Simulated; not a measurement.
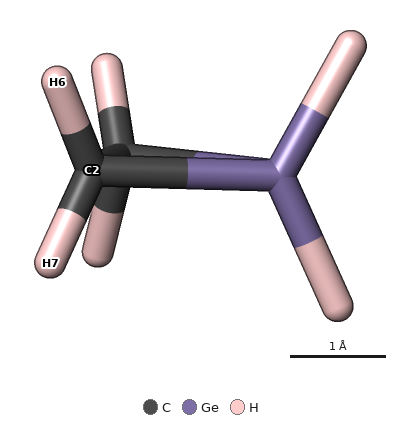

**Figure 1.** The starting structure (stick view, seen at a tilt; atoms are numbered from 1 in the order of the input). Sticks mark near contacts. Bond lengths as drawn: C–C 1.43 Å, C–Ge 1.99 Å, C–H 1.08 to 1.14 Å and Ge–H 1.52 to 1.56 Å.

# Run report: C$_{2}$H$_{6}$Ge, geometry relaxation

- system: C$_{2}$H$_{6}$Ge, SMILES [CH2]1[CH2][GeH2]1
- method: RKS PBE-D4/def2-SVP

The geometry: force-field start. Figures and captions count atoms from 1; the log counts them from 0 in places.

Input file:
```yaml
crystal:
  periodic: [false, false, false]
  atoms:
    - {symbol: C, position_ang: [-0.162900, -0.432800, -0.781900]}
    - {symbol: C, position_ang: [0.980100, 0.162900, -0.161200]}
    - {symbol: Ge, position_ang: [-0.625200, 0.287700, 1.009800]}
    - {symbol: H, position_ang: [-0.558500, 0.251500, -1.609700]}
    - {symbol: H, position_ang: [-0.213900, -1.502400, -0.892400]}
    - {symbol: H, position_ang: [1.729200, -0.575500, 0.160300]}
    - {symbol: H, position_ang: [1.339600, 1.146300, -0.565400]}
    - {symbol: H, position_ang: [-1.478400, 1.538400, 0.868900]}
    - {symbol: H, position_ang: [-0.921600, -0.922300, 1.954500]}
basis:
  gaussian: {orbitals: def2-SVP}
hamiltonian: {xc: pbe, dispersion: d4}
relax: {f_tol: 0.03, max_steps: 200}
```

Machine: 2 threads of Arm Neoverse V1, 23 GiB of memory available, shared host.

Command:
```bash
dft run in.yaml --threads 2 --pin off --events-out ev --progress --plain --max-ram 4352MiB
```

What the program printed:
```
Functional definition: PBE
  name "PBE"
  cite "Perdew, Burke & Ernzerhof, Phys. Rev. Lett. 77, 3865 (1996) doi:10.1103/PhysRevLett.77.3865"
  parent pbe
  parameter kappa = 0.804
  parameter beta = 0.06672455060314922
  exchange = pbe_x(kappa = kappa, mu = beta*pi^2/3)
  correlation = pbe_c(beta = beta)
1015 factors; their error is unknown
mean field evaluation 1: about -58653.9757 eV, gradient 7.4e1 eV
mean field evaluation 2: about -58543.0884 eV, gradient 1.7e2 eV
mean field evaluation 4: about -58667.4806 eV, gradient 1.1e1 eV
mean field evaluation 8: about -58667.9336 eV, gradient 4.0e-2 eV
mean field evaluation 16: about -58667.8730 eV, gradient 1.1e-4 eV
mean field -58667.87298518 eV, -2156.0045656928 hartree, gradient 1.3e-5 eV, S^2 0.000000; 0 other end points of the search recorded, 0 dependent functions left out
the calculation of the forces begins
reference -58667.87301782 eV, -2156.0045668924 hartree; 25, 25 occupied and 65, 65 virtual orbitals, 1015 factors
relax step   1: F+E_penalty+E_count = -58668.01989038 eV  Δ(F+E_penalty+E_count) = +0.000e0 eV  max|allowed force component| = 2.440e0 eV/Å  Δτ_max = 0.0000 Å  (27 SCF iters, accepted)
these checks for a lower state are left out or cut short: starts, cluster_reference, orbital_swaps, neighbouring_geometries, increment
1015 factors; their error is unknown
mean field -58668.15209856 eV, -2156.0148229205 hartree, gradient 2.6e-5 eV, S^2 0.000000; 0 other end points of the search recorded, 0 dependent functions left out
the calculation of the forces begins
reference -58668.15213163 eV, -2156.0148241356 hartree; 25, 25 occupied and 65, 65 virtual orbitals, 1015 factors
relax step   2: F+E_penalty+E_count = -58668.29808070 eV  Δ(F+E_penalty+E_count) = -2.782e-1 eV  max|allowed force component| = 9.789e-1 eV/Å  Δτ_max = 0.1035 Å  (29 SCF iters, accepted)
these checks for a lower state are left out or cut short: starts, cluster_reference, orbital_swaps, neighbouring_geometries, increment
1015 factors; their error is unknown
mean field evaluation 32: about -58668.2040 eV, gradient 6.9e-6 eV
mean field -58668.20396063 eV, -2156.0167288164 hartree, gradient 6.9e-6 eV, S^2 0.000000; 0 other end points of the search recorded, 0 dependent functions left out
the calculation of the forces begins
reference -58668.20399416 eV, -2156.0167300485 hartree; 25, 25 occupied and 65, 65 virtual orbitals, 1015 factors
relax step   3: F+E_penalty+E_count = -58668.34936855 eV  Δ(F+E_penalty+E_count) = -5.129e-2 eV  max|allowed force component| = 4.500e-1 eV/Å  Δτ_max = 0.0689 Å  (29 SCF iters, accepted)
these checks for a lower state are left out or cut short: starts, cluster_reference, orbital_swaps, neighbouring_geometries, increment
1015 factors; their error is unknown
mean field -58668.22392411 eV, -2156.0174624607 hartree, gradient 7.7e-6 eV, S^2 0.000000; 0 other end points of the search recorded, 0 dependent functions left out
the calculation of the forces begins
reference -58668.22395797 eV, -2156.0174637051 hartree; 25, 25 occupied and 65, 65 virtual orbitals, 1015 factors
relax step   4: F+E_penalty+E_count = -58668.36949593 eV  Δ(F+E_penalty+E_count) = -2.013e-2 eV  max|allowed force component| = 5.064e-2 eV/Å  Δτ_max = 0.0797 Å  (30 SCF iters, accepted)
these checks for a lower state are left out or cut short: starts, cluster_reference, orbital_swaps, neighbouring_geometries, increment
1015 factors; their error is unknown
mean field -58668.22427270 eV, -2156.0174752709 hartree, gradient 2.4e-5 eV, S^2 0.000000; 0 other end points of the search recorded, 0 dependent functions left out
the calculation of the forces begins
reference -58668.22430657 eV, -2156.0174765157 hartree; 25, 25 occupied and 65, 65 virtual orbitals, 1015 factors
relax step   5: F+E_penalty+E_count = -58668.36983574 eV  Δ(F+E_penalty+E_count) = -3.398e-4 eV  max|allowed force component| = 8.997e-3 eV/Å  Δτ_max = 0.0076 Å  (30 SCF iters, accepted)
1015 factors; their error is unknown
mean field evaluation 64: about -58668.2243 eV, gradient 1.4e-4 eV
```

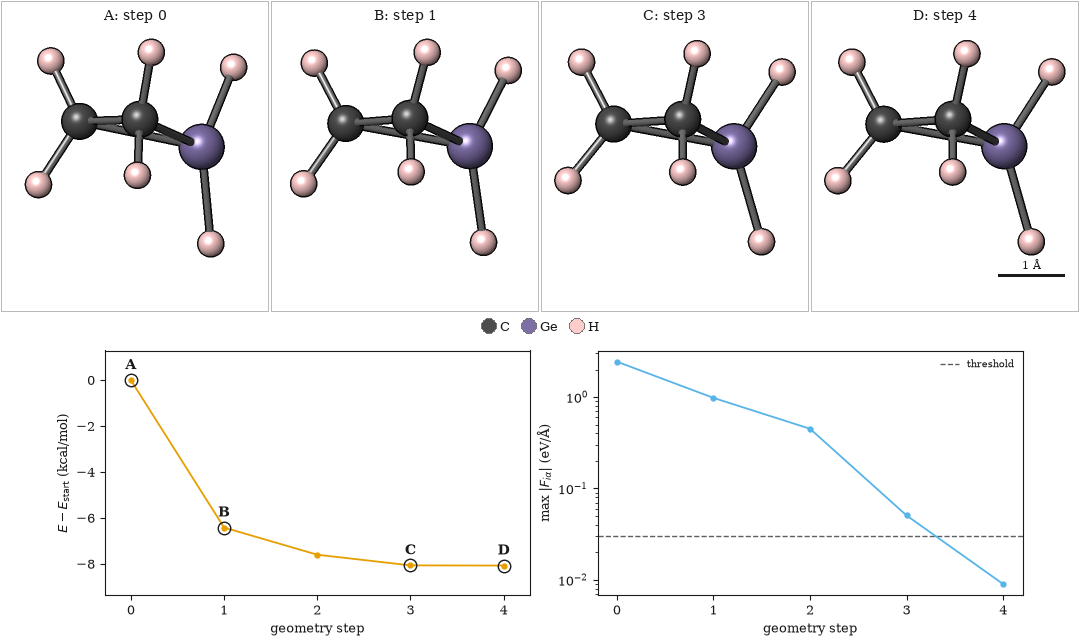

**Figure 2.** Frames of the relaxation (ball-and-stick view, seen at a tilt) above the curves, on which the letters mark them (the first geometry is step 0 here and step 1 in the log).

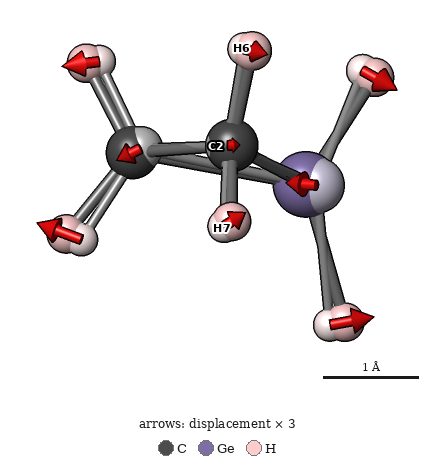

**Figure 3.** Start (faint) and end (solid) with the displacements as red arrows, magnified 3 times (ball-and-stick view, seen at a tilt). The two geometries are laid on each other by the best rigid fit. Over 4 geometry steps the energy falls by 8.07 kcal/mol. The largest force component goes from 2.4 to 0.009 eV/Å. H4 moves most after the best rigid fit: 0.18 Å. By element the largest moves are H 0.18 Å, Ge 0.13 Å, C 0.10 Å. Among the contacts that change: C1–C2 1.431 → 1.531 Å, C1–H4 1.145 → 1.103 Å, Ge3–H9 1.563 → 1.536 Å, C1–H5 1.077 → 1.103 Å. Among the angles that change: C1–Ge3–H9 108.0° → 118.2°, C1–Ge3–H8 110.2° → 118.1°, H8–Ge3–H9 125.9° → 118.3°. (Atoms are counted from 1 in the order of the input.)

```
mean field -58668.22427270 eV, -2156.0174752709 hartree, gradient 2.7e-5 eV, S^2 0.000000; 1 other end points of the search recorded, 0 dependent functions left out
the calculation of the forces begins
reference -58668.22430657 eV, -2156.0174765157 hartree; 25, 25 occupied and 65, 65 virtual orbitals, 1015 factors
Total energy: -58668.36986961 eV, -2156.0228258589 hartree
Atom 0 at    -0.211505    -0.427517    -0.870120 Å, force     0.001274    -0.004402     0.008997 eV/Å
Atom 1 at     0.978206     0.171789    -0.114802 Å, force    -0.000326    -0.000064    -0.006800 eV/Å
Atom 2 at    -0.691300     0.226356     0.920103 Å, force    -0.001861     0.001018    -0.002259 eV/Å
Atom 3 at    -0.599643     0.135029    -1.735652 Å, force     0.003190    -0.002988     0.001514 eV/Å
Atom 4 at    -0.214523    -1.518552    -1.030332 Å, force    -0.000572     0.000486    -0.003710 eV/Å
Atom 5 at     1.763985    -0.521839     0.228214 Å, force    -0.002278    -0.000561    -0.001998 eV/Å
Atom 6 at     1.382920     1.129485    -0.482136 Å, force    -0.000853     0.004749     0.003547 eV/Å
Atom 7 at    -1.438631     1.563552     1.025386 Å, force     0.002175     0.002460     0.001414 eV/Å
Atom 8 at    -0.881108    -0.804502     2.042238 Å, force    -0.000748    -0.000698    -0.000705 eV/Å
Dipole moment:     0.019059    -0.006254    -0.024751 e Å
```

Trajectory as extended XYZ (Å, eV, eV/Å), 5 frames, from step=1 to step=5:
```
9
Properties=species:S:1:pos:R:3:forces:R:3 step=1 energy=-58668.01989
C    -0.1629   -0.4328   -0.7819   -2.4401   1.3923  -2.1188
C     0.9801    0.1629   -0.1612    1.8369   0.9373   1.1837
Ge   -0.6252    0.2877    1.0098    0.3308  -0.5962   0.1976
H    -0.5585    0.2515   -1.6097   -0.0148  -1.3312   0.5647
H    -0.2139   -1.5024   -0.8924   -0.1239  -0.7894  -0.4183
H     1.7292   -0.5755    0.1603    0.4723   0.4025   0.2480
H     1.3396    1.1463   -0.5654    0.0938  -0.6579   0.3625
H    -1.4784    1.5384    0.8689   -0.1927   0.1113   0.1418
H    -0.9216   -0.9223    1.9545    0.0377   0.5311  -0.1611
9
Properties=species:S:1:pos:R:3:forces:R:3 step=2 energy=-58668.29808
C    -0.1846   -0.4226   -0.8435   -0.9789   0.3774  -0.4636
C     0.9985    0.1535   -0.1599    0.6188   0.4559   0.6793
Ge   -0.6134    0.2736    0.9837    0.0500  -0.2277  -0.2610
H    -0.6285    0.1956   -1.6595    0.1603  -0.4099   0.1970
H    -0.2417   -1.5050   -0.9921    0.0163  -0.2323  -0.1429
H     1.7603   -0.5411    0.2388    0.0461   0.1264  -0.1169
H     1.3969    1.1275   -0.5077    0.0472  -0.2426   0.0280
H    -1.5038    1.5185    0.9232    0.0133   0.0508   0.0806
H    -0.8952   -0.8462    2.0001    0.0270   0.1021  -0.0004
9
Properties=species:S:1:pos:R:3:forces:R:3 step=3 energy=-58668.34937
C    -0.2068   -0.4223   -0.8585   -0.2192  -0.1045   0.1497
C     0.9876    0.1639   -0.1352    0.1766   0.1072   0.2646
Ge   -0.6435    0.2593    0.9691   -0.0084  -0.1146  -0.4500
H    -0.6121    0.1529   -1.7048   -0.0271   0.0534  -0.0482
H    -0.2231   -1.5116   -1.0393    0.0051   0.0459   0.0616
H     1.7672   -0.5256    0.2333   -0.0322  -0.0148  -0.0437
H     1.4087    1.1139   -0.5012   -0.0048   0.0448  -0.0201
H    -1.4950    1.5406    0.9878    0.0827  -0.0221   0.0399
H    -0.8946   -0.8173    2.0317    0.0273   0.0046   0.0463
9
Properties=species:S:1:pos:R:3:forces:R:3 step=4 energy=-58668.36950
C    -0.2120   -0.4306   -0.8698   -0.0075   0.0418  -0.0442
C     0.9759    0.1723   -0.1170    0.0207  -0.0221   0.0506
Ge   -0.6946    0.2257    0.9180    0.0176   0.0026  -0.0111
H    -0.5951    0.1349   -1.7355   -0.0238  -0.0077  -0.0027
H    -0.2144   -1.5206   -1.0363    0.0072  -0.0023   0.0133
H     1.7584   -0.5222    0.2312    0.0133   0.0047   0.0000
H     1.3829    1.1308   -0.4803   -0.0104  -0.0094  -0.0163
H    -1.4375    1.5638    1.0286   -0.0104   0.0137  -0.0073
H    -0.8750   -0.8003    2.0439   -0.0067  -0.0212   0.0177
9
Properties=species:S:1:pos:R:3:forces:R:3 step=5 energy=-58668.36984
C    -0.2115   -0.4275   -0.8701    0.0013  -0.0044   0.0090
C     0.9782    0.1718   -0.1148   -0.0003  -0.0001  -0.0068
Ge   -0.6913    0.2264    0.9201   -0.0019   0.0010  -0.0023
H    -0.5996    0.1350   -1.7357    0.0032  -0.0030   0.0015
H    -0.2145   -1.5186   -1.0303   -0.0006   0.0005  -0.0037
H     1.7640   -0.5218    0.2282   -0.0023  -0.0006  -0.0020
H     1.3829    1.1295   -0.4821   -0.0009   0.0047   0.0035
H    -1.4386    1.5636    1.0254    0.0022   0.0025   0.0014
H    -0.8811   -0.8045    2.0422   -0.0007  -0.0007  -0.0007
```

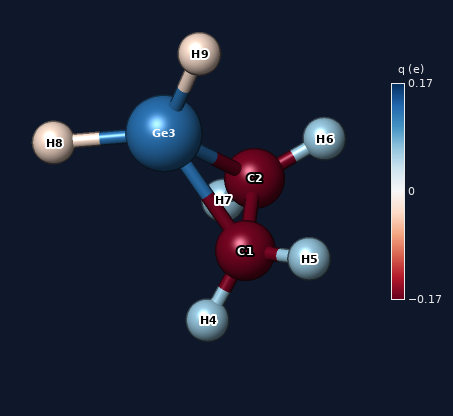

**Figure 4.** Mulliken charges, as the colour of each atom (ball-and-stick view, seen at a tilt; atoms are numbered from 1 in the order of the input). By element: C −0.16, Ge +0.13 and H −0.03 to +0.06 e.

Summary:

| quantity | value |
| --- | --- |
| outcome | converged |
| total energy | −58668.3699 eV |
| mean-field energy | −58668.2243 eV |
| dispersion energy | −0.1456 eV |
| SCF solution under orbital rotations | stable |
| largest force (length of the vector) at the end | 0.010 eV/Å |
| dipole moment | 0.15 D |
| wall time | 8 s (CPU time 15 s) |
| peak memory | 0.12 GiB |
